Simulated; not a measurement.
**Single-point calculation, with input and output: SiTe2 (charge +1)**

SiTe2, charge +1, multiplicity 2, computed with ROKS CAM-B3LYP/def2-mTZVP.

The geometry comes from this level: B3LYP-D4/def2-TZVP. Figures and captions count atoms from 1; the log counts them from 0 in places.

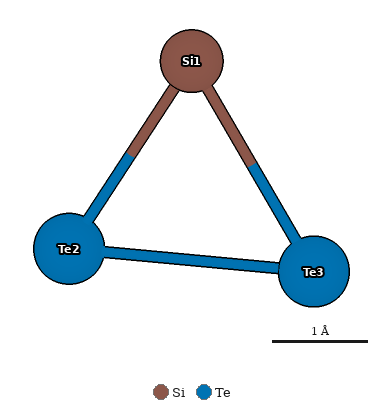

The input geometry (ball-and-stick view, seen at a tilt; atoms are numbered from 1 in the order of the input).

Input
```yaml
crystal:
  periodic: [false, false, false]
  atoms:
    - {symbol: Si, position_ang: [1.396570, 0.423855, -0.096699]}
    - {symbol: Te, position_ang: [-0.303840, -1.499769, 0.103145]}
    - {symbol: Te, position_ang: [-1.092729, 1.075914, -0.006446]}
basis:
  gaussian: {orbitals: def2-mTZVP}
total_charge: 1
magnetization: {spin_polarized: false, initial_magnetization: 1}
hamiltonian: {xc: {name: CAM-B3LYP}}
scf: {omitted_lower_state_checks: [starts]}
output: {forces: true}
```

Run as:
```bash
dft run in.yaml --threads 4 --pin off --events-out ev --progress --plain --max-ram 3916MiB
```

What the program printed
```
Functional definition: CAM-B3LYP
  name "CAM-B3LYP"
  cite "Yanai, Tew & Handy, Chem. Phys. Lett. 393, 51 (2004) doi:10.1016/j.cplett.2004.06.011"
  cite "Iikura, Tsuneda, Yanai & Hirao, J. Chem. Phys. 115, 3540 (2001) doi:10.1063/1.1383587"
  cite "Becke, Phys. Rev. A 38, 3098 (1988) doi:10.1103/PhysRevA.38.3098"
  cite "Lee, Yang & Parr, Phys. Rev. B 37, 785 (1988) doi:10.1103/PhysRevB.37.785"
  cite "Vosko, Wilk & Nusair, Can. J. Phys. 58, 1200 (1980) doi:10.1139/p80-159"
  parameter alpha = 0.19
  parameter beta = 0.46
  parameter omega = 0.33/bohr
  parameter ac = 0.81
  # Exact exchange under (alpha + beta erf(omega r))/r, Becke's under what is left of 1/r.
  exchange = (1 - alpha - beta)*b88_x + beta*b88_x_sr(omega) + alpha*exact_x + beta*exact_x_lr(omega)
  correlation = (1 - ac)*vwn5_c + ac*lyp_c
these checks for a lower state are left out or cut short: starts
1013 factors; integrals over basis functions are off by at most 1.8e-4 eV
254 factors; integrals over basis functions are off by at most 9.2e-5 eV
mean field evaluation 1: about -22456.4310 eV, gradient 1.2e1 eV
mean field evaluation 2: about -22456.4765 eV, gradient 1.2e1 eV
mean field evaluation 4: about -22456.9839 eV, gradient 1.6e0 eV
mean field evaluation 8: about -22456.9954 eV, gradient 3.3e-2 eV
mean field evaluation 16: about -22456.9954 eV, gradient 4.0e-5 eV
mean field -22456.99541432 eV, -825.2793595780 hartree, gradient 4.0e-5 eV, S^2 0.750000; 0 other end points of the search recorded, 0 dependent functions left out
the calculation of the forces begins
reference -22456.99551477 eV, -825.2793632696 hartree; 31, 30 occupied and 63, 64 virtual orbitals, 1013 factors
Total energy: -22456.99551477 eV, -825.2793632696 hartree
Atom 0 at     1.396570     0.423855    -0.096699 Å, force    -0.147110    -0.045323     0.010225 eV/Å
Atom 1 at    -0.303840    -1.499769     0.103145 Å, force     0.008083     0.238221    -0.014313 eV/Å
Atom 2 at    -1.092729     1.075914    -0.006446 Å, force     0.139027    -0.192898     0.004087 eV/Å
Dipole moment:     0.474335     0.143927    -0.032841 e Å
Checks for a lower state left out: starts
```

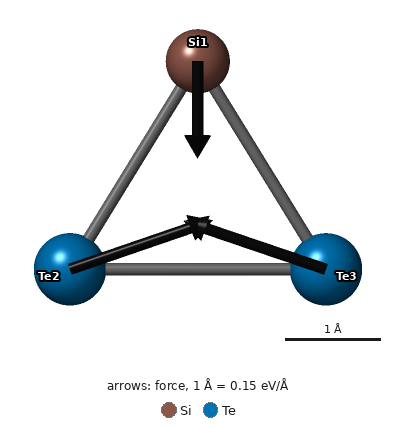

Forces on the atoms as black arrows (ball-and-stick view, seen at a tilt; atoms are numbered from 1 in the order of the input). The largest act on Te2, Te3 (0.24 eV/Å); Si1 (0.15 eV/Å). The geometry is not a stationary point of this energy.

Results in brief

- outcome: converged
- total energy: −22456.9955 eV
- ⟨S²⟩: 0.750
- SCF solution under orbital rotations: stable
- largest force (length of the vector): 0.239 eV/Å
- hardware: 4 threads of AMD EPYC, 15 GiB of memory available, shared host
- wall time: 1 s (CPU time 3.5 s)
- peak memory: 0.3 GiB
